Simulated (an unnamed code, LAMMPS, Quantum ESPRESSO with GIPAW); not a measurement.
# Melt-quench, DFT and GIPAW on a model phosphosilicate glass, part 2 of 2

LAMMPS, the unnamed code and Quantum ESPRESSO with GIPAW; PBE.

So far. Step 3 (Field gradients): The largest coupling is 7.7 MHz, on O31 (bridging P-O-Si).

**6. Sites, surroundings and shifts**

A spectrum shows classes of sites and no single atoms, so each atom is labelled by its neighbours.

Reference lines, from the same functional and files: 29Si: δ = (307.6 − σ) / 1.246, zero at TMS, fitted to 11 measured sites in Al2Si2O5(OH)4, Al2SiO5, BaSiO3, Li2Si2O5, LiAlSi2O6, Mg3Si4O10(OH)2, Na2Si2O5, SiO2 and SrLi2SiO4 and others, with a scatter of 1.4 ppm (standard error over the points kept); 31P: δ = (280.8 − σ) / 1.327, zero at 85 % H3PO4, fitted to 6 measured sites in AlPO4, BPO4, CaHPO4·2H2O, GaPO4, Li3PO4 and NH4H2PO4, with a scatter of 0.93 ppm (standard error over the points kept). Those crystals were relaxed in atoms and cell by the unnamed code on the PAW set used for this model (soft_1). The σ that goes into the lines is σ_iso plus the shape term of a spherical sample, 7.6 ppm here. No line is used for 43Ca: fewer than four measured compounds were at hand. The silicon line rests on four-coordinate oxides alone.

The shieldings hold no macroscopic shape term. Neighbours count within bond cut-offs, each next neighbour once, also across a shared edge; Qn counts bridges to any network cation, and angles are those at anions between two network cations; modifiers count anions within a fixed reach (Li 2.6, Na and Ca 3.0, Sr 3.2, Ba 3.4, K 3.45 Å to O), and bonds to H stay out of an anion's mean; (×n) marks like atoms. Qn is a tetrahedron with n bridging anions; a number in brackets is a coordination number. C_Q is for 17O and 43Ca.

```tsv
atom	surroundings	further	mean bond (Å)	bridge angle (°)	σ_iso (ppm)	span (ppm)	δ_iso (ppm)	C_Q (MHz)	η_Q
P1	Q0	-	1.561	-	272.3	86.8	0.7	-	-
P2	Q1	next 1 Si	1.560	143	287.0	93.1	-10.4	-	-
P3	Q0	-	1.555	-	283.6	62.4	-7.9	-	-
P4	Q0	-	1.564	-	273.2	74.6	0.0	-	-
Si5	Q1	next 1 Si	1.647	138	404.9	58.4	-84.2	-	-
Si6	Q1	next 1 Si	1.662	142	405.9	97.7	-85.0	-	-
Si7	Q3	next 1 P, 2 Si	1.649	141	420.6	80.0	-96.8	-	-
Ca8	Ca[6]	-	2.446	-	1017	156	-	6.25	0.77
Ca9	Ca[7]	-	2.481	-	1074	94	-	3.72	1.00
Ca10	Ca[7]	-	2.536	-	1092	112	-	-3.20	0.64
Ca11	Ca[6]	-	2.473	-	1078	134	-	-4.14	0.93
Ca12	Ca[7]	-	2.437	-	1051	67	-	2.87	0.48
Ca13	Ca[5]	-	2.347	-	1031	198	-	-5.87	0.90
Ca14	Ca[6]	-	2.441	-	1072	77	-	3.92	0.96
Ca15	Ca[6]	-	2.364	-	1025	89	-	2.80	0.97
Ca16	Ca[6]	-	2.397	-	1032	216	-	4.99	0.64
Ca17	Ca[5]	-	2.345	-	1051	85	-	-3.64	0.49
O18	non-bridging P-O	near 2 Ca	1.535	-	109.8	-	-	-5.65	0.10
O19	non-bridging P-O	near 3 Ca	1.562	-	95.2	-	-	-5.82	0.28
O20	non-bridging P-O	near 2 Ca	1.531	-	102.8	-	-	-5.59	0.15
O21	non-bridging Si-O	near 3 Ca	1.635	-	118.5	-	-	-3.64	0.13
O22	non-bridging P-O	near 2 Ca	1.564	-	81.6	-	-	-5.84	0.30
O23	bridging Si-O-Si	near 1 Ca	1.709	142	167.9	-	-	-6.20	0.53
O24	non-bridging Si-O	near 2 Ca	1.639	-	81.1	-	-	-3.45	0.16
O25	non-bridging P-O	near 3 Ca	1.589	-	92.1	-	-	-5.66	0.10
O26	bridging Si-O-Si	near 1 Ca	1.672	138	172.0	-	-	-5.45	0.26
O27	non-bridging P-O	near 2 Ca	1.545	-	111.8	-	-	-6.18	0.07
O28	free O	near 5 Ca	2.406	-	-143.9	-	-	1.06	0.60
O29	non-bridging Si-O	near 2 Ca	1.642	-	73.4	-	-	-3.12	0.15
O30	non-bridging P-O	near 2 Ca	1.529	-	107.3	-	-	-5.19	0.49
O31	bridging P-O-Si	-	1.623	143	152.1	-	-	-7.74	0.29
O32	non-bridging Si-O	near 2 Ca	1.614	-	70.2	-	-	-3.17	0.28
O33	non-bridging P-O	near 3 Ca	1.579	-	101.1	-	-	-5.50	0.17
O34	non-bridging P-O	near 3 Ca	1.561	-	67.2	-	-	-5.07	0.15
O35	non-bridging P-O	near 3 Ca	1.556	-	123.8	-	-	-5.94	0.43
O36	non-bridging P-O	near 2 Ca	1.539	-	106.8	-	-	-5.87	0.27
O37	non-bridging P-O	near 2 Ca	1.560	-	90.9	-	-	-5.74	0.16
O38	non-bridging P-O	near 2 Ca	1.549	-	77.6	-	-	-5.58	0.27
O39	non-bridging Si-O	near 2 Ca	1.624	-	48.7	-	-	-3.52	0.42
O40	non-bridging P-O	near 3 Ca	1.577	-	99.8	-	-	-6.02	0.07
O41	non-bridging Si-O	near 3 Ca	1.640	-	87.9	-	-	-2.25	0.38
O42	non-bridging Si-O	near 3 Ca	1.633	-	105.9	-	-	-3.30	0.70
O43	non-bridging P-O	near 3 Ca	1.586	-	97.1	-	-	-5.35	0.14
```

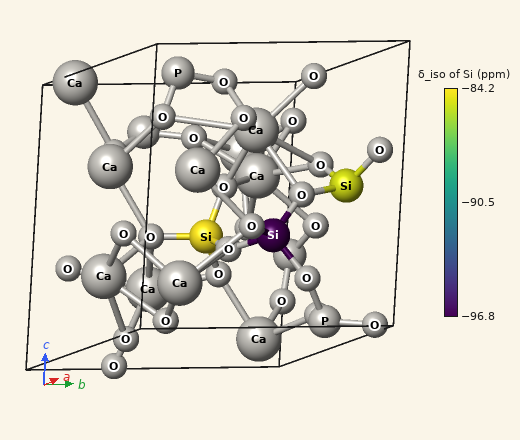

The Si atoms coloured by δ_iso.

Gathered by surroundings (P_Q = |C_Q| (1 + η²/3)^½):

```tsv
nucleus	surroundings	atoms	scale	mean (ppm)	range (ppm)	mean P_Q (MHz)
29Si	Q1	2	δ_iso	-84.6	-85.0 to -84.2	-
29Si	Q3	1	δ_iso	-96.8	-	-
31P	Q0	3	δ_iso	-2.4	-7.9 to 0.7	-
31P	Q1	1	δ_iso	-10.4	-	-
17O	free O	1	σ_iso	-143.9	-	1.12
17O	non-bridging Si-O	7	σ_iso	83.7	48.7 to 118.5	3.28
17O	non-bridging P-O	15	σ_iso	97.6	67.2 to 123.8	5.72
17O	bridging P-O-Si	1	σ_iso	152.1	-	7.85
17O	bridging Si-O-Si	2	σ_iso	170.0	167.9 to 172.0	6.00
43Ca	Ca[5]	2	σ_iso	1041	1031 to 1051	5.20
43Ca	Ca[6]	5	σ_iso	1045	1017 to 1078	4.91
43Ca	Ca[7]	3	σ_iso	1072	1051 to 1092	3.56
```

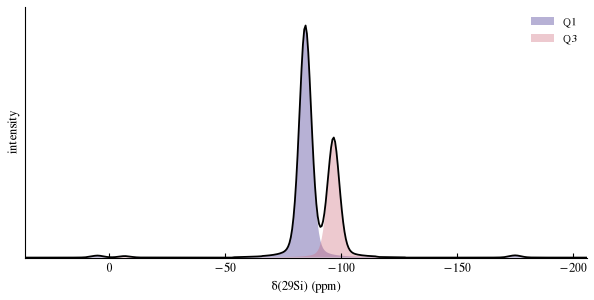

Simulated spectrum: 29Si MAS at 12.5 kHz, 16.4 T (138.8 MHz), lines broadened by 6 ppm; rigid lattice, with dipolar and J couplings left out. Well-separated maxima, weaker and overlapping ones left out (ppm: height): -84.7: 1.00, -96.9: 0.52. Spinning sidebands lie 90 ppm apart.

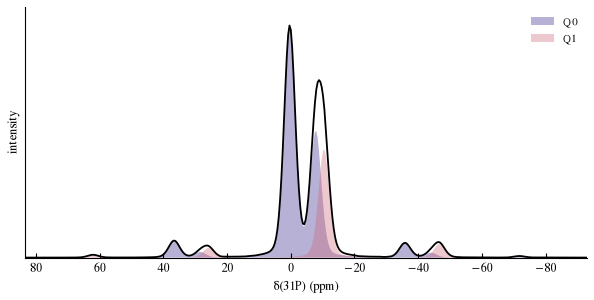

Simulated spectrum: 31P MAS at 12.5 kHz, 20 T (345.0 MHz), lines broadened by 4 ppm; rigid lattice, with dipolar and J couplings left out. Well-separated maxima, weaker and overlapping ones left out (ppm: height): 36.6: 0.07, 0.4: 1.00, -8.9: 0.76, -35.9: 0.06, -46.4: 0.07. Spinning sidebands lie 36 ppm apart.

**7. Beside measured glasses**

The compositions differ from the model's, so these are comparisons of like units and no test of the model as a whole.

```tsv
nucleus	unit	quantity	model, mean	atoms	measured	in	source
29Si	Q1	δ_iso	-84.6 ppm	2	-75 ppm	CaO–SiO2−(P2O5) glasses	“Local structures of mesoporous bioactive glasses and their surface alterations in vitro: inferences from solid-state nuclear magnetic resonance” (2012; pmc:3270387), quoting earlier work
29Si	Q3	δ_iso	-96.8 ppm	1	-90 ppm	CaO–SiO2−(P2O5) glasses	“Local structures of mesoporous bioactive glasses and their surface alterations in vitro: inferences from solid-state nuclear magnetic resonance” (2012; pmc:3270387), quoting earlier work
31P	Q0	δ_iso	-2.4 ppm	3	9 ppm	46.1SiO2-26.9CaO-24.4Na2O-2.6P2O5 (BG45S5)	“Comprehensive in vitro and in vivo studies of novel melt-derived Nb-substituted 45S5 bioglass reveal its enhanced bioactive properties for bone healing” (2018; pmc:6109119)
```

**8. What came out**

- non-bridging anions per network cation: 3.14
- 29Si in Q1: 2 atoms, mean δ_iso -84.6 ppm
- 29Si in Q3: 1 atom, mean δ_iso -96.8 ppm
- 31P in Q0: 3 atoms, mean δ_iso -2.4 ppm
- 31P in Q1: 1 atom, mean δ_iso -10.4 ppm
- 17O, free O: 1 atom, mean σ_iso -143.9 ppm, mean P_Q 1.12 MHz
- 17O, non-bridging Si-O: 7 atoms, mean σ_iso 83.7 ppm, mean P_Q 3.28 MHz
- 17O, non-bridging P-O: 15 atoms, mean σ_iso 97.6 ppm, mean P_Q 5.72 MHz
- 17O, bridging P-O-Si: 1 atom, mean σ_iso 152.1 ppm, mean P_Q 7.85 MHz
- 17O, bridging Si-O-Si: 2 atoms, mean σ_iso 170.0 ppm, mean P_Q 6.00 MHz
- 43Ca, Ca with 5 neighbours: 2 atoms, mean σ_iso 1041 ppm, mean P_Q 5.20 MHz
- 43Ca, Ca with 6 neighbours: 5 atoms, mean σ_iso 1045 ppm, mean P_Q 4.91 MHz
- 43Ca, Ca with 7 neighbours: 3 atoms, mean σ_iso 1072 ppm, mean P_Q 3.56 MHz

**Reading.** The 43 atoms fall into 12 classes of surroundings; 29Si covers δ_iso -96.8 to -84.2 ppm over Q1 and Q3. The mean 29Si shift falls with the number of bridging anions, by 6 ppm per bridge from Q1 to Q3, the order on which Qn assignments rest, though with so few atoms angles weigh in as well. The mean 31P shift falls with the number of bridging anions, by 8 ppm per bridge from Q0 to Q1, the order on which Qn assignments rest, though with so few atoms angles weigh in as well. Non-bridging oxygens have smaller couplings than bridging ones (mean P_Q 4.9 against 6.6 MHz), as their bonds to the modifiers are more ionic. The 43Ca shift (read from the shieldings) falls as the mean bond lengthens (correlation -0.71 over 10 atoms). The cell shrank by 0.5 % in volume. Of the shifts compared, 31P in Q0 lies farthest from the measured value, by 11.4 ppm, and 29Si in Q3 nearest, by 6.8 ppm. The shares of structural units belong to this one small cell, cooled at 50 K/ps, and are not those of a real glass; strain and the lack of motion tend to raise C_Q of tetrahedral and modifier sites. With so few bridging anions this composition lies at or beyond the edge of glass formation, so the cell is a disordered model more than a glass that can be cast. In tests on four oxide crystals this set-up gave field gradients 4 to 9 % above those of a second PAW code at oxygen, and 6 % below at Al in corundum. Semilocal functionals place the empty d states of Ca too low, which deshields neighbouring O and F too much. The response used a single k-point, (¼, ¼, ¼). In tests on three oxide cells of about 25 atoms that left errors of 1 to 3.5 ppm on Si and Al, under 1 ppm on B, Li and H and 5 to 12 ppm on O (r.m.s., against a shifted 2×2×2 mesh); other nuclei were not tested. Spans missed by up to 10 ppm on Si and Al and by tens of ppm on O, so none are given for anions.

Measured cost of this study's runs, whether or not they are used above (Ca10Si3P4O26, 43 atoms), on shared hosts:

| program | run | level | k-mesh | cutoff | hardware | wall time |
| --- | --- | --- | --- | --- | --- | --- |
| unnamed code | cell relaxation | PBE | 2×2×2 | 420 eV | 4 threads of Arm Neoverse V1 | 5.2 min |
| unnamed code | SCF and fields at the nuclei | PBE | 2×2×2 | 420 eV | 4 threads of Arm Neoverse V1 | 40 s |

Each time is that of one step. Some steps read the files of earlier runs, which need not all be listed here.

[Logs are printed without paths, hosts, clocks, repeated set-up lines and the standing remarks that a program may print on its own settings, such as how far it seeks lower states.]

[Hosts, paths, dates, database ids (printed as entryN), source tags and the programs' standing remarks are cut or masked in the printed files.]

[Where a shifted k mesh is named, it is that of the shielding runs; field gradients and relaxations by the unnamed code can have run on the unshifted mesh.]

[This study's Quantum ESPRESSO runs used a patched development version (8.0dev).]
